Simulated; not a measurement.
# KF: density of states, PBE, r²SCAN and LDA

Carobbiite (KF) in the cubic space group Fm3̄m, a = 5.344 Å. The same cell was run with PBE, r²SCAN and LDA. Each set counts from its own valence-band top. Curves are smoothed (Gaussian, σ = 0.1 eV).

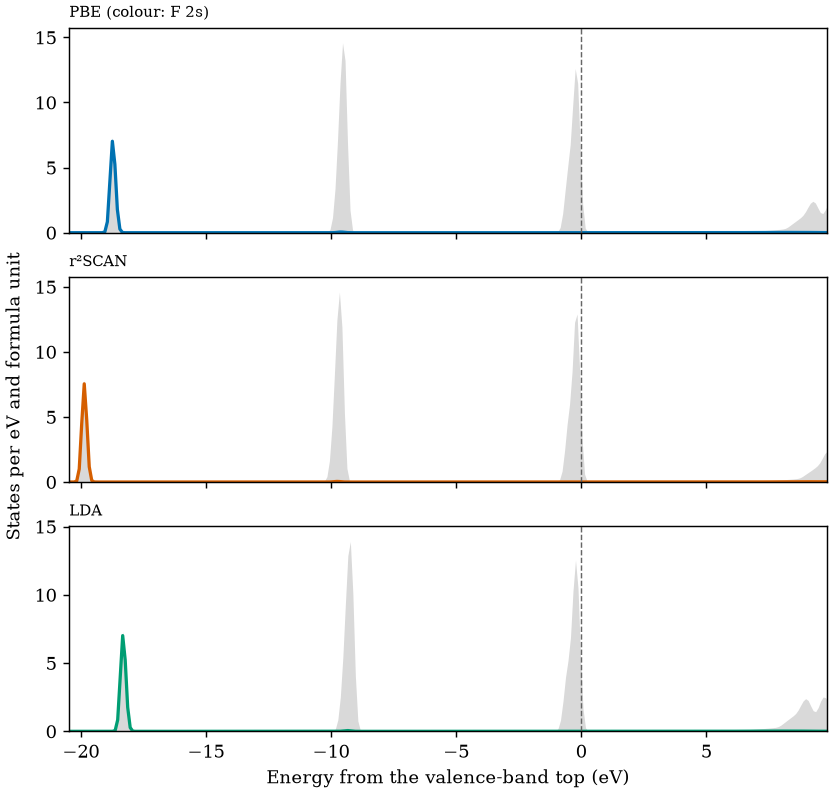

Means are taken over the group of filled bands that holds most of a shell.

| level | gap (eV) | mean energy of filled F 2s (eV) | mean energy of filled F 2p (eV) |
| --- | --- | --- | --- |
| PBE | 6.18 | −18.72 | −0.29 |
| r²SCAN | 6.83 | −19.86 | −0.27 |
| LDA | 5.81 | −18.31 | −0.30 |

r²SCAN gives the widest gap, 6.83 eV, and LDA the narrowest, 5.81 eV. Counted from the valence-band top, the filled F 2s states lie at −18.31 eV on average with LDA and at −19.86 eV with r²SCAN.

Values given without a source come from calculations.

Wall times of the underlying runs (SCF, bands and DOS, KF, 2 atoms, k-mesh 10×10×10, dense mesh 16×16×16), all on 2 threads of Arm Neoverse V2, shared host:

| level | cutoff | wall time |
| --- | --- | --- |
| PBE | 420 eV | 2.5 s |
| r2SCAN | 500 eV | 4.8 s |
| LDA | 420 eV | 2.4 s |
